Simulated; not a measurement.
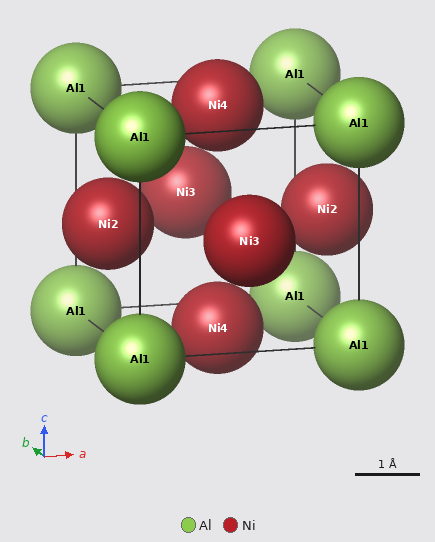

**Figure 1.** The structure as given in the input (spheres-only view of the cell of the calculation, seen slightly off an axis; atoms are numbered from 1 in the order of the input).

**Two runs on AlNi3**

System: AlNi3 (Pm-3m, 4 atoms in the cell).
Method of run A: DFT PBE, spin-orbit coupling, plane waves, PAW.

The structure derives from a Materials Project entry. Text and figures count atoms from 1; the logs count them from 0 in places.

**The input, run A**
```yaml
crystal:
  lattice:
    - [3.566589206, 0.0, 0.0]
    - [0.0, 3.566589206, 0.0]
    - [0.0, 0.0, 3.566589206]
  atoms:
    - { symbol: Al, position: [0.0, 0.0, 0.0] }
    - { symbol: Ni, position: [0.0, 0.5, 0.5], spin: 0.8, spin_axis: [0.57735027, 0.57735027, 0.57735027] }
    - { symbol: Ni, position: [0.5, 0.0, 0.5], spin: 0.8, spin_axis: [0.57735027, 0.57735027, 0.57735027] }
    - { symbol: Ni, position: [0.5, 0.5, 0.0], spin: 0.8, spin_axis: [0.57735027, 0.57735027, 0.57735027] }
basis:
  ecutwfc: 420
  ecutrho_ratio: 4
kpoints:
  mp_grid: { grid: [12, 12, 12] }
hamiltonian:
  xc: pbe
scf:
  occupations: { method: gaussian, width: 0.05 }
  convergence: { dr2_threshold: 1.0e-10 }
output:
  forces: true
  stress: true
  eigenvalues: true
  populations: true
  hubbard: { sites: [{ species: Ni, l: d }] }
magnetization:
  noncollinear: true
  spin_orbit: true
```

Launched with:
```bash
dft run input.yaml --threads 2 --pin off --max-ram 5120MiB --backend cpu --events-out ev --progress --plain --runs-dir out
```

Hardware: 2 threads of Arm Neoverse V1, 24 GiB of memory available, shared host.

**Output, shortened to warnings, some set-up lines, iterations and results (run A)**
```
Basis set: ecut = 420 eV, 895 PW (Γ), exchange–correlation on 48×48×48 points (8 copies of the dense FFT grid, shifted against one another)
Symmetry: 6 space group operations + 6 with time reversal
k-points: 189 of 1728 (time reversal used)
Initial density: superposition of atomic densities (chi_scale 0.1, normalization cell)
[...]
SCF iter   1: F=—  HF=-18059.584823 eV  |F-HF|=—  |Δ(HF+E_count)|=         —  Δρ=7.63e-2  dr2=2.26e0  dr2_m=9.70e-1  ethr=3.10e-3  |M|=8.65e-1 ∫|m|=1.09e0 μB  |m|>n=0.0e0 …
SCF iter   2: F=—  HF=-18059.478719 eV  |F-HF|=—  |Δ(HF+E_count)|=   1.06e-1  Δρ=3.78e-2  dr2=4.25e-1  dr2_m=4.46e-1  ethr=3.10e-3  |M|=8.96e-1 ∫|m|=1.13e0 μB  |m|>n=0.0e0 …
SCF iter   3: F=—  HF=-18059.428407 eV  |F-HF|=—  |Δ(HF+E_count)|=   5.03e-2  Δρ=2.89e-2  dr2=3.75e-1  dr2_m=2.60e-1  ethr=7.45e-4  |M|=8.56e-1 ∫|m|=1.09e0 μB  |m|>n=0.0e0 …
SCF iter   4: F=—  HF=-18059.279092 eV  |F-HF|=—  |Δ(HF+E_count)|=   1.49e-1  Δρ=1.94e-2  dr2=6.30e-2  dr2_m=1.18e-1  ethr=6.58e-4  |M|=8.80e-1 ∫|m|=1.10e0 μB  |m|>n=0.0e0 …
SCF iter   5: F=—  HF=-18059.305063 eV  |F-HF|=—  |Δ(HF+E_count)|=   2.60e-2  Δρ=1.47e-2  dr2=3.10e-2  dr2_m=6.72e-2  ethr=1.10e-4  |M|=8.64e-1 ∫|m|=1.08e0 μB  |m|>n=0.0e0 …
[... 8 lines ...]
SCF iter  14: F=—  HF=-18059.324466 eV  |F-HF|=—  |Δ(HF+E_count)|=   9.78e-7  Δρ=1.05e-4  dr2=3.16e-6  dr2_m=3.08e-7  ethr=8.08e-9  |M|=7.47e-1 ∫|m|=9.48e-1 μB  |m|>n=0.0e0 …
SCF iter  15: F=—  HF=-18059.324466 eV  |F-HF|=—  |Δ(HF+E_count)|=   3.62e-7  Δρ=5.28e-6  dr2=1.14e-8  dr2_m=2.36e-9  ethr=5.54e-9  |M|=7.47e-1 ∫|m|=9.48e-1 μB  |m|>n=0.0e0 …
SCF iter  16: F=—  HF=-18059.324466 eV  |F-HF|=—  |Δ(HF+E_count)|=  3.20e-10  Δρ=9.61e-7  dr2=4.03e-10  dr2_m=1.22e-11  ethr=1.99e-11  |M|=7.47e-1 ∫|m|=9.48e-1 μB  …
SCF iter  17: F=-18059.324466 eV  HF=-18059.324466 eV  |F-HF|=3.64e-11  |Δ(HF+E_count)|=  8.37e-11  Δρ=3.09e-7  dr2=3.44e-11  dr2_m=1.30e-12  ethr=1.00e-12  |M|=7.47e-1 …
SCF 1 converged in 17 iterations: F = -18059.324466 eV  dr2 = 3.44e-11
SCF converged after 17 iterations
Magnetization: |M| = 0.7473 μB,  M = (+0.4314, +0.4314, +0.4314) μB
Absolute magnetization: 0.9483 μB (∫|m|, with the PAW one-centre terms)
  site 0: m = (-0.0101, -0.0101, -0.0101) μB, |m| = 0.0176 μB  (R = 1.04 Å)
  site 1: m = (+0.1608, +0.1606, +0.1606) μB, |m| = 0.2783 μB  (R = 1.04 Å)
  site 2: m = (+0.1606, +0.1608, +0.1606) μB, |m| = 0.2783 μB  (R = 1.04 Å)
  site 3: m = (+0.1606, +0.1606, +0.1608) μB, |m| = 0.2783 μB  (R = 1.04 Å)
Free energy (F): -18059.324466 eV
Harris-Foulkes:  -18059.324466 eV  (|F-HF|=3.64e-11)
Internal energy: -18059.320654 eV  (E = F + TS)
E sigma→0 (E₀):  -18059.322560 eV
Entropy (-TS):   -0.003811 eV (-0.953 meV/atom)
Fermi energy:    15.751523 eV
--- Per-component energies (eV) ---
  E_band       = -938.854064
  E_kinetic    = 876.173741
  E_local      = -12033.558594  (includes V_loc(G=0)·N_el)
  E_nonlocal   = 1917.002561
  E_hartree    = 5122.826959
  E_xc         = -296.328812
  E_vxc        = -359.911134  (∫ρ·V_xc dr)
  E_paw        = -5359.646120  (= ΣΔE_a)
  E_vpaw       = -1584.215331  (= ΣTr[D̂ρ^β])
  E_aug_tail   = 0.001407  (compensation charges beyond the density's cutoff)
  E_ewald      = -8285.791796
  E_smearing   = -0.003811  (= −TS)
  E_closure    = 0.000000  (closes the sum)
  Σ components = -18059.324466   (vs F -18059.324466, Δ=0.00e0)
--- Forces (eV/Å), atoms counted from 1 ---
  atom   1  Al    -0.00000000     0.00000000     0.00000000
  atom   2  Ni    -0.00000000     0.00000000     0.00000000
  atom   3  Ni     0.00000000     0.00000000     0.00000000
  atom   4  Ni     0.00000000     0.00000000    -0.00000000
  max |Σ_I F_I| component: 1.34e-18 eV/Å
--- Stress (GPa, compression-positive) ---
        0.037060      -0.000339      -0.000339
       -0.000339       0.037060      -0.000339
       -0.000339      -0.000339       0.037060
  P = ⅓ Tr σ = 0.0371 GPa (0.371 kbar)
--- Löwdin populations: 4 sites ---
  site symbol       q [e]
     0     Al      3.5606
     1     Ni     17.6221
     2     Ni     17.6221
     3     Ni     17.6221
  spilling = 0.010055 (of n_electrons = 57.000000)
--- Occupation matrices: 3 shells (Löwdin-built; ε = 2.00e-2, provisional) ---
  Ni1 d_3D: site group D4h (4/mmm)
  Ni1 d_3D spinor Tr n = 8.9043  λ = 0.788 0.794 0.872 0.905 0.906 0.910 0.919 0.922 0.943 0.947  [2× xz 0.50 (T2g 1.00) E3/2g(0.52) | z2 0.73 (Eg 0.97) E3/2g(0.99) | 5× yz 0.40 (T2g 0.79) E3/2g(0.79) | 2× x2-y2 0.74 (Eg 0.98) E1/2g(1.00)]
  Ni2 d_3D: site group D4h (4/mmm)
  Ni2 d_3D spinor Tr n = 8.9043  λ = 0.788 0.794 0.872 0.905 0.906 0.910 0.919 0.922 0.943 0.947  [2× yz 0.50 (T2g 1.00) E3/2g(0.52) | z2 0.73 (Eg 0.97) E3/2g(0.99) | 5× xz 0.40 (T2g 0.79) E3/2g(0.79) | 2× x2-y2 0.74 (Eg 0.98) E1/2g(1.00)]
[...]
```

For run B the input was changed thus:
```diff
-    - { symbol: Ni, position: [0.0, 0.5, 0.5], spin: 0.8, spin_axis: [0.57735027, 0.57735027, 0.57735027] }
-    - { symbol: Ni, position: [0.5, 0.0, 0.5], spin: 0.8, spin_axis: [0.57735027, 0.57735027, 0.57735027] }
-    - { symbol: Ni, position: [0.5, 0.5, 0.0], spin: 0.8, spin_axis: [0.57735027, 0.57735027, 0.57735027] }
+    - { symbol: Ni, position: [0.0, 0.5, 0.5], spin: 0.8, spin_axis: [0.0, 0.0, 1.0] }
+    - { symbol: Ni, position: [0.5, 0.0, 0.5], spin: 0.8, spin_axis: [0.0, 0.0, 1.0] }
+    - { symbol: Ni, position: [0.5, 0.5, 0.0], spin: 0.8, spin_axis: [0.0, 0.0, 1.0] }
```

What does this change do to the results?

The energy is the same within 0.01 meV per atom. The SCF takes 20 iterations against 17. The irreducible k-points go from 189 to 196.

**Output, shortened to warnings, some set-up lines, iterations and results (run B)**
```
Basis set: ecut = 420 eV, 895 PW (Γ), exchange–correlation on 48×48×48 points (8 copies of the dense FFT grid, shifted against one another)
Symmetry: 8 space group operations + 8 with time reversal
k-points: 196 of 1728 (time reversal used)
Initial density: superposition of atomic densities (chi_scale 0.1, normalization cell)
[...]
SCF iter   1: F=—  HF=-18059.584699 eV  |F-HF|=—  |Δ(HF+E_count)|=         —  Δρ=9.66e-2  dr2=2.26e0  dr2_m=9.71e-1  ethr=3.10e-3  |M|=8.64e-1 ∫|m|=1.09e0 μB  |m|>n=0.0e0 …
SCF iter   2: F=—  HF=-18059.478729 eV  |F-HF|=—  |Δ(HF+E_count)|=   1.06e-1  Δρ=6.55e-2  dr2=4.25e-1  dr2_m=4.46e-1  ethr=3.10e-3  |M|=8.96e-1 ∫|m|=1.13e0 μB  |m|>n=0.0e0 …
SCF iter   3: F=—  HF=-18059.428394 eV  |F-HF|=—  |Δ(HF+E_count)|=   5.03e-2  Δρ=5.00e-2  dr2=3.75e-1  dr2_m=2.60e-1  ethr=7.45e-4  |M|=8.56e-1 ∫|m|=1.09e0 μB  |m|>n=0.0e0 …
SCF iter   4: F=—  HF=-18059.279133 eV  |F-HF|=—  |Δ(HF+E_count)|=   1.49e-1  Δρ=3.36e-2  dr2=6.34e-2  dr2_m=1.18e-1  ethr=6.58e-4  |M|=8.79e-1 ∫|m|=1.10e0 μB  |m|>n=0.0e0 …
SCF iter   5: F=—  HF=-18059.305070 eV  |F-HF|=—  |Δ(HF+E_count)|=   2.59e-2  Δρ=2.54e-2  dr2=3.10e-2  dr2_m=6.72e-2  ethr=1.11e-4  |M|=8.64e-1 ∫|m|=1.08e0 μB  |m|>n=0.0e0 …
[... 11 lines ...]
SCF iter  17: F=—  HF=-18059.324461 eV  |F-HF|=—  |Δ(HF+E_count)|=   1.65e-8  Δρ=2.70e-6  dr2=2.65e-9  dr2_m=1.01e-10  ethr=3.14e-10  |M|=7.47e-1 ∫|m|=9.48e-1 μB  |m|>n=0.0e0 …
SCF iter  18: F=—  HF=-18059.324461 eV  |F-HF|=—  |Δ(HF+E_count)|=  4.33e-10  Δρ=1.20e-6  dr2=5.19e-10  dr2_m=2.86e-11  ethr=4.65e-12  |M|=7.47e-1 ∫|m|=9.48e-1 μB  …
SCF iter  19: F=—  HF=-18059.324461 eV  |F-HF|=—  |Δ(HF+E_count)|=  1.86e-10  Δρ=3.10e-6  dr2=3.31e-9  dr2_m=3.61e-11  ethr=1.00e-12  |M|=7.47e-1 ∫|m|=9.48e-1 μB  |m|>n=0.0e0 …
SCF iter  20: F=-18059.324461 eV  HF=-18059.324461 eV  |F-HF|=1.46e-11  |Δ(HF+E_count)|=  2.26e-10  Δρ=1.67e-7  dr2=1.00e-11  dr2_m=5.37e-13  ethr=1.00e-12  |M|=7.47e-1 …
SCF 1 converged in 20 iterations: F = -18059.324461 eV  dr2 = 1.00e-11
SCF converged after 20 iterations
Magnetization: |M| = 0.7472 μB,  M = (-0.0000, -0.0000, +0.7472) μB
Absolute magnetization: 0.9483 μB (∫|m|, with the PAW one-centre terms)
  site 0: m = (-0.0000, -0.0000, -0.0176) μB, |m| = 0.0176 μB  (R = 1.04 Å)
  site 1: m = (-0.0000, -0.0000, +0.2782) μB, |m| = 0.2782 μB  (R = 1.04 Å)
  site 2: m = (-0.0000, -0.0000, +0.2782) μB, |m| = 0.2782 μB  (R = 1.04 Å)
  site 3: m = (-0.0000, +0.0000, +0.2785) μB, |m| = 0.2785 μB  (R = 1.04 Å)
Free energy (F): -18059.324461 eV
Harris-Foulkes:  -18059.324461 eV  (|F-HF|=1.46e-11)
Internal energy: -18059.320638 eV  (E = F + TS)
E sigma→0 (E₀):  -18059.322550 eV
Entropy (-TS):   -0.003823 eV (-0.956 meV/atom)
Fermi energy:    15.751522 eV
--- Per-component energies (eV) ---
  E_band       = -938.853974
  E_kinetic    = 876.173776
  E_local      = -12033.558317  (includes V_loc(G=0)·N_el)
  E_nonlocal   = 1917.002494
  E_hartree    = 5122.826718
  E_xc         = -296.328821
  E_vxc        = -359.911146  (∫ρ·V_xc dr)
  E_paw        = -5359.646099  (= ΣΔE_a)
  E_vpaw       = -1584.215331  (= ΣTr[D̂ρ^β])
  E_aug_tail   = 0.001407  (compensation charges beyond the density's cutoff)
  E_ewald      = -8285.791796
  E_smearing   = -0.003823  (= −TS)
  E_closure    = -0.000000  (closes the sum)
  Σ components = -18059.324461   (vs F -18059.324461, Δ=0.00e0)
--- Forces (eV/Å), atoms counted from 1 ---
  atom   1  Al    -0.00000000    -0.00000000     0.00000000
  atom   2  Ni    -0.00000000     0.00000000     0.00000000
  atom   3  Ni     0.00000000     0.00000000     0.00000000
  atom   4  Ni    -0.00000000     0.00000000     0.00000000
  max |Σ_I F_I| component: 2.39e-18 eV/Å
--- Stress (GPa, compression-positive) ---
        0.036314       0.000000       0.000000
        0.000000       0.036314       0.000000
        0.000000       0.000000       0.038481
  P = ⅓ Tr σ = 0.0370 GPa (0.370 kbar)
--- Löwdin populations: 4 sites ---
  site symbol       q [e]
     0     Al      3.5606
     1     Ni     17.6221
     2     Ni     17.6221
     3     Ni     17.6220
  spilling = 0.010055 (of n_electrons = 57.000000)
--- Occupation matrices: 3 shells (Löwdin-built; ε = 2.00e-2, provisional) ---
  Ni1 d_3D: site group D4h (4/mmm)
  Ni1 d_3D spinor Tr n = 8.9043  λ = 0.791 0.791 0.872 0.905 0.906 0.909 0.920 0.921 0.943 0.947  [2× xz 0.50 (T2g 1.00) E3/2g(0.52) | z2 0.74 (Eg 0.98) E3/2g(0.99) | 5× yz 0.40 (T2g 0.79) E3/2g(0.79) | 2× x2-y2 0.74 (Eg 0.98) E1/2g(1.00)]
  Ni2 d_3D: site group D4h (4/mmm)
  Ni2 d_3D spinor Tr n = 8.9043  λ = 0.791 0.791 0.872 0.905 0.906 0.909 0.920 0.921 0.943 0.947  [2× yz 0.50 (T2g 1.00) E3/2g(0.52) | z2 0.74 (Eg 0.98) E3/2g(0.99) | 5× xz 0.40 (T2g 0.79) E3/2g(0.79) | 2× x2-y2 0.74 (Eg 0.98) E1/2g(1.00)]
[...]
```

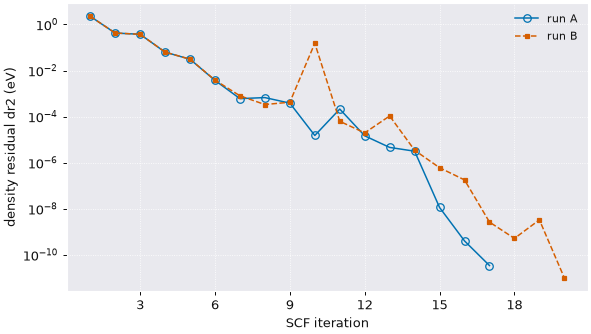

**Figure 2.** Convergence of the two runs: density residual dr2 against the SCF iteration. Run A takes 17 iterations in all, and run B takes 20.

**The two runs side by side**

| quantity | run A | run B |
| --- | --- | --- |
| outcome | converged | converged |
| free energy per atom (eV) | −4514.8311 | −4514.8311 |
| energy per atom, smearing taken to zero (eV) | −4514.8306 | −4514.8306 |
| gap on the mesh (eV) | 0.00 | 0.00 |
| net moment of the cell (μB) | 0.75 | 0.75 |
| absolute moment of the cell (μB) | 0.95 | 0.95 |
| pressure (GPa) | 0.04 | 0.04 |
| largest force (eV/Å) | 0.000 | 0.000 |
| SCF iterations | 17 | 20 |
| irreducible k-points | 189 | 196 |
| plane waves at Γ | 895 | 895 |
| wall time (shared host) | 2.8 min | 3.5 min |
